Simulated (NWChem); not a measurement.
# C2H6S (dimethyl sulfide): B3LYP/MIDI!

What is the vertical ionisation energy of C2H6S (dimethyl sulfide) at B3LYP/MIDI!? 

The calculation is run with NWChem 7.3.0.

**Experimental background.**

From NIST CCCBDB, for the gas: dipole moment 1.5 D.

The runs below are set against these values where they give the same quantity.

### 1 The system as given

C2H6S: 9 atoms, total charge 0, spin state singlet. SMILES: `CSC`. Geometry: relaxed at PBE0-D4/def2-TZVP.

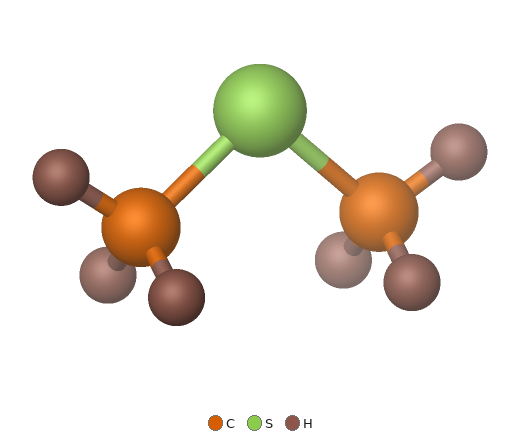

Viewed from a chosen angle; carbon orange, sulfur green, hydrogen brown.

### 2 The energy at B3LYP/MIDI!

c2h6s.nw reads:

```
start c2h6s
title "C2H6S"
memory total 2200 mb
geometry noautosym nocenter noautoz
   C     -0.474900     1.046900    -0.732500
   S      0.826500    -0.185400    -0.836000
   C      0.522600    -1.063400     0.700100
   H     -1.461300     0.579200    -0.706700
   H     -0.404700     1.666000    -1.627400
   H     -0.347400     1.684100     0.145100
   H     -0.474300    -1.508800     0.710500
   H      1.262800    -1.861300     0.767400
   H      0.639300    -0.403800     1.562500
end
basis spherical bse
   * library "MIDI!"
end
dft
   xc b3lyp
   grid fine
   convergence energy 1e-08
   maxiter 100
   mulliken
   noprint "final vectors analysis"
end
task dft energy
```

The run is started by

```console
$ nwchem c2h6s.nw > c2h6s.out
```

Log:

```text
[...]
          Wavefunction type:  closed shell.
          No. of atoms     :     9
          No. of electrons :    34
[...]
          Charge           :     0
          Spin multiplicity:     1
[...]
          AO basis - number of functions:    48
[...]
              XC Information
              --------------
                         B3LYP Method XC Potential
                     Hartree-Fock (Exact) Exchange  0.200
                        Slater Exchange Functional  0.800 local
                    Becke 1988 Exchange Functional  0.720 non-local
              Lee-Yang-Parr Correlation Functional  0.810
                  VWN I RPA Correlation Functional  0.190 local
[...]
 d= 0,ls=0.0,diis     1   -475.5968714283 -5.87D+02  9.57D-03  2.79D-01     1.0
[...]
 d= 0,ls=0.0,diis     7   -475.6277780219 -3.77D-09  5.76D-07  8.67D-10     5.3
         Total DFT energy =     -475.627778021886
      One electron energy =     -874.252865762543
           Coulomb energy =      325.866802987768
    Exchange-Corr. energy =      -38.638789213467
 Nuclear repulsion energy =      111.397073966355
[...]
      Total Density - Mulliken Population Analysis
     ---------------------------------------------
    Atom       Charge   Shell Charges
 -----------   ------   -------------------------------------------------------
    1 C    6     6.33   1.99  0.85  0.43  1.50  1.56
    2 S   16    16.41   2.00  2.00  1.13  0.78  5.93  2.40  2.02  0.14
    3 C    6     6.33   1.99  0.85  0.43  1.50  1.56
    4 H    1     0.83   0.58  0.25
    5 H    1     0.81   0.57  0.24
    6 H    1     0.83   0.58  0.25
    7 H    1     0.83   0.58  0.25
    8 H    1     0.81   0.57  0.24
    9 H    1     0.83   0.58  0.25
[...]
```

Wall time 6 s (1 thread of Intel Xeon Platinum 8488C (Sapphire Rapids), shared host); peak memory 0.12 GiB.

### 3 The doublet cation

c2h6s.nw reads:

```
start c2h6s
title "C2H6S"
memory 2200 mb
charge 1

geometry units angstrom noautosym nocenter noautoz
  C       -0.474900       1.046900      -0.732500
  S        0.826500      -0.185400      -0.836000
  C        0.522600      -1.063400       0.700100
  H       -1.461300       0.579200      -0.706700
  H       -0.404700       1.666000      -1.627400
  H       -0.347400       1.684100       0.145100
  H       -0.474300      -1.508800       0.710500
  H        1.262800      -1.861300       0.767400
  H        0.639300      -0.403800       1.562500
end

basis spherical bse
  * library "MIDI!"
end

dft
  xc b3lyp
  mult 2
  grid fine
  convergence energy 1e-08
  iterations 100
  mulliken
  print low
end

task dft
```

The run is started by

```console
$ nwchem c2h6s.nw > c2h6s.out
```

Log:

```text
[...]
 d= 0,ls=0.0,diis     1   -475.2544851353 -5.87D+02  9.31D-03  1.43D-01     1.4
[...]
 d= 0,ls=0.0,diis     9   -475.3072653334 -6.93D-09  3.35D-07  6.78D-10    10.8
[...]
         Total DFT energy =     -475.307265333358
      One electron energy =     -864.383313893862
           Coulomb energy =      315.950422127179
    Exchange-Corr. energy =      -38.271447533031
 Nuclear repulsion energy =      111.397073966355
[...]
      Total Density - Mulliken Population Analysis
     ---------------------------------------------
    Atom       Charge   Shell Charges
 -----------   ------   -------------------------------------------------------
    1 C    6     6.37   1.99  0.86  0.45  1.51  1.55
    2 S   16    15.97   2.00  2.00  1.27  0.64  5.93  2.34  1.63  0.17
    3 C    6     6.37   1.99  0.86  0.45  1.51  1.55
    4 H    1     0.72   0.55  0.17
    5 H    1     0.71   0.56  0.16
    6 H    1     0.72   0.55  0.17
    7 H    1     0.72   0.55  0.17
    8 H    1     0.71   0.56  0.16
    9 H    1     0.72   0.55  0.17
[...]
      <S2> =      0.7530 (Exact =     0.7500)
[...]
```

Wall time 11 s (1 thread of Intel Xeon Platinum 8488C (Sapphire Rapids), shared host); peak memory 0.12 GiB.

### 4 Results

At B3LYP/MIDI!:

| quantity | value |
| --- | --- |
| singlet C2H6S: total energy | -475.62778 Eh |
| singlet C2H6S: dipole moment | 1.89 D |
| doublet cation: total energy | -475.30727 Eh |
| doublet cation: ⟨S²⟩ | 0.753 |
| vertical ionisation energy (to the doublet cation) | 8.722 eV |

What this shows: The vertical ionisation energy comes to 8.72 eV (201 kcal/mol). Mulliken charges (singlet C2H6S) run from -0.41 on S2 to +0.19 on H5. At B3LYP/MIDI!: Experiment gives 1.50 D for the dipole moment (NIST CCCBDB), so the computed value is 0.39 D (26 %) too high. Mulliken charges (doublet cation) run from -0.37 on C1 to +0.29 on H5; they depend strongly on the basis.
